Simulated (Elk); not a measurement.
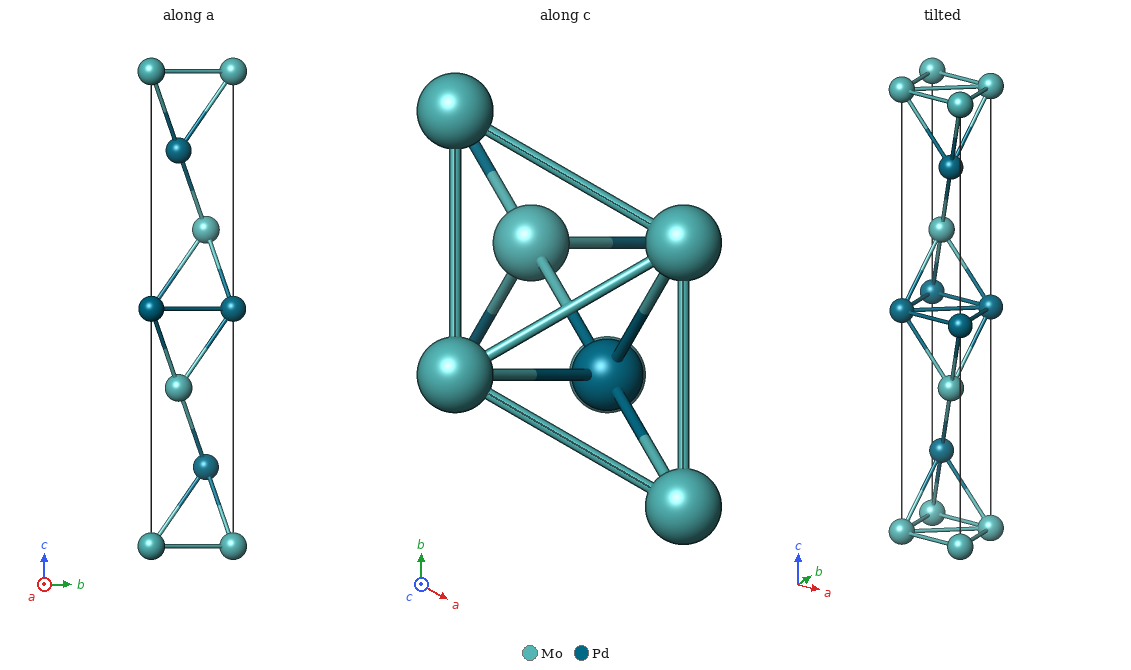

This ball-and-stick model is shown along the a axis, along the c axis and slightly off an axis. Lines trace the edges of the conventional unit cell. Cell: a = 2.775 Å, b = 2.775 Å, c = 13.934 Å, α = 90.00°, β = 90.00°, γ = 120.00°.

- The formula is MoPd.
- The lattice is rhombohedral (trigonal R) and the space group R-3m (No. 166).
- Atoms per cell: 6 (3 Mo, 3 Pd).
- About every Mo there are six Mo and six Pd in a cuboctahedral arrangement (about 2.8 Å to Mo, 2.8 Å to Pd). Pd is coordinated by six Mo and six Pd in a cuboctahedral arrangement (about 2.8 Å to Mo, 2.8 Å to Pd).
- The bonds build a three-dimensional framework.

It goes back to a structure listed in the Materials Project. Earlier steps of the study may have refined or changed the cell and positions. It was the input of a calculation with Elk.

Cost: the Elk run behind this (2 atoms in its input) needed 2.2 min on one thread of Arm Neoverse N1. The command was `OMP_NUM_THREADS=1 elk`. The host was shared with other jobs, which can slow a run.
